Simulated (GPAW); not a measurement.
# Fe: what the fields show

Input

```
from ase.dft.bandgap import bandgap
from ase.io import read, write
from ase.units import Bohr, GPa
from gpaw import GPAW, PW
from gpaw.elf import elf_from_dft_calculation

atoms = read('Fe.xyz')
atoms.set_initial_magnetic_moments([3.0])

calc = GPAW(mode=PW(600),
            xc='PBE',
            kpts={'size': (10, 10, 10), 'gamma': True},
            occupations={'name': 'fermi-dirac', 'width': 0.05},
            nbands=12,
            convergence={'density': 1e-05, 'energy': 1e-05},
            maxiter=150,
            txt='gpaw.txt')
atoms.calc = calc
energy = atoms.get_potential_energy()
forces = atoms.get_forces()
stress = atoms.get_stress()
calc.write('gs.gpw')
write('result.traj', atoms)
print(f'Energy: {energy:.6f} eV')
print('Forces (eV/A):')
print(forces.round(4))
print('Stress (GPa):', (stress / GPa).round(3))
print('Moments:', calc.get_magnetic_moments().round(3))
print('Fermi level:', round(calc.get_fermi_level(), 4), 'eV')
print(f'Gap: {bandgap(calc)[0]:.4f} eV, direct: {bandgap(calc, direct=True)[0]:.4f} eV')

# fields on the real-space grid
write('density.cube', atoms, data=calc.get_pseudo_density() * Bohr**3)
write('potential.cube', atoms, data=calc.get_electrostatic_potential())
write('spin.cube', atoms, data=(calc.get_pseudo_density(spin=0) - calc.get_pseudo_density(spin=1)) * Bohr**3)
write('elf.cube', atoms, data=elf_from_dft_calculation(calc).data)
```

Command:

```sh
OMP_NUM_THREADS=1 python run.py
```

Below, planes, directions and counts refer to the conventional cell (a = 2.89 Å, b = 2.89 Å, c = 3.00 Å, α = 90.00°, β = 90.00°, γ = 90.00°).

Space group I4/mmm; computed pressure about −13 GPa in this cell; spin-polarised.

These are results of Kohn-Sham DFT of a periodic cell, PBE, GPAW PAW data sets (gpaw-data 1.2.1) (GPAW 26.7.0), not measurements.

The density is the valence pseudo-density of a PAW calculation; it isn't the true density close to the nuclei.

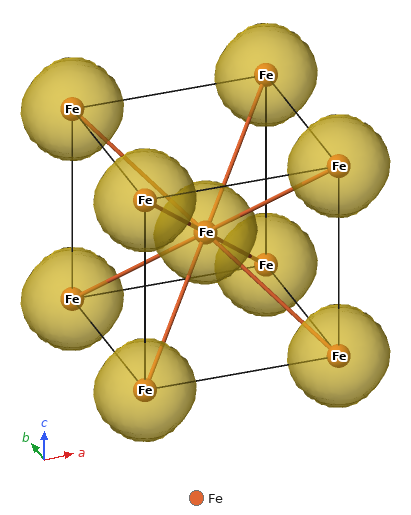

Figure 1. Isosurfaces of the spin density (up minus down) at +0.3 (yellow) and −0.3 e/Å³ (cyan), seen at an oblique angle. Sticks mark near contacts.

**Where is the spin, and how is it ordered?**

The spin density sits on Fe: +2.4 μB (×2) in one cell of 2 atoms: parallel moments, as they must be, since the calculation's own cell holds one magnetic site. The cell of the calculation (1 atoms) carries 2.3 μB of net spin moment. Only one sign reaches the isovalue.

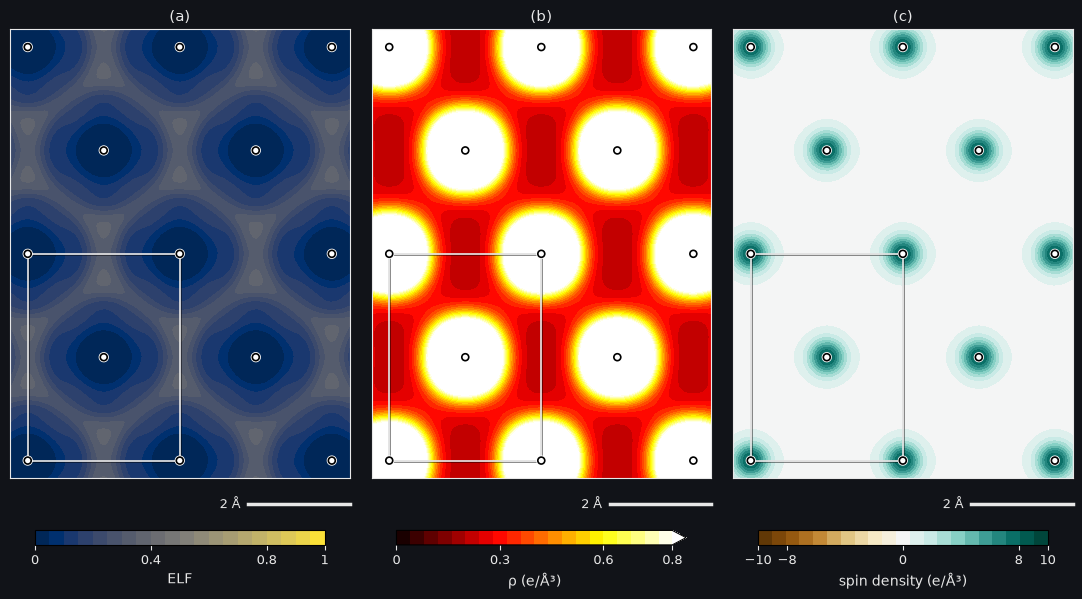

Figure 2. (a) ELF; (b) valence pseudo-density; (c) spin density (up minus down) on the (11̄0) plane of the conventional cell. Circles mark the nuclei in the plane (Fe).

**Describe what can be read from this map.**

The section cuts through Fe sites. Fe–Fe (2.53 Å): ρ at the midpoint is about 0.31 e/Å³; the ELF is about 0.30 at the midpoint (no localised pair shows between them). Between the atoms the lowest density in this plane is 0.21 e/Å³.

Timing: the PBE single point behind this took 27 s of wall time on one thread of Arm Neoverse V1. The host was shared with other jobs.
